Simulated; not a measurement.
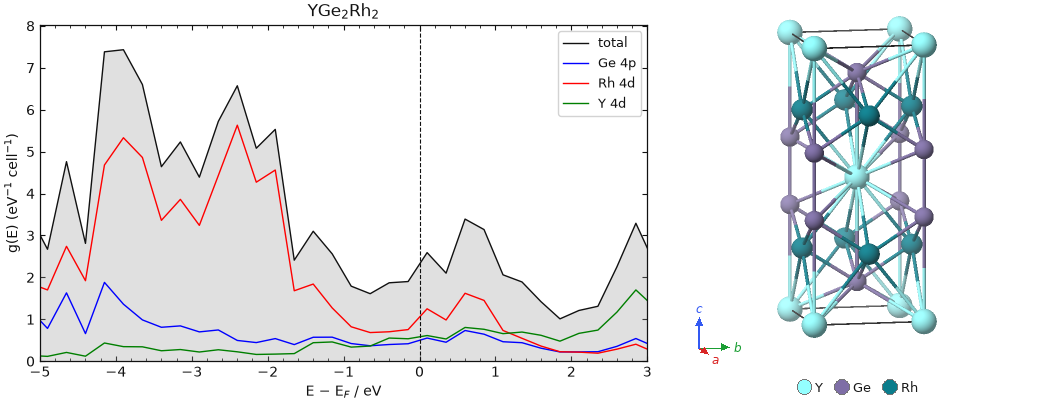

Density of states, beside the structure. Energies are counted from the Fermi level. The partial curves are projected on Löwdin-orthogonalised atomic shells.

Structure: YGe₂Rh₂, space group I4/mmm, 5 atoms in the cell, a database entry, rescaled.

Computed with an electronic-structure code: DFT with r2SCAN, PAW plane waves, Ueff = 1.27 eV on Y d, no spin polarisation, 9×9×7 k mesh, 500 eV cutoff.

Metal or insulator, and how many states lie at the Fermi level?

It is a metal. The density of states at the Fermi level is about 2.2 per eV and cell (mean within 0.25 eV), or 0.45 per atom.

Which states dominate at the Fermi level?

By projected weight, the states within 0.3 eV of the Fermi level are Rh 4d (45 %), Y 4d (25 %) and Ge 4p (20 %).

The run behind this (5 atoms in its input) needed 85 s (wall time) on one thread (processor not recorded). The program was a development build.
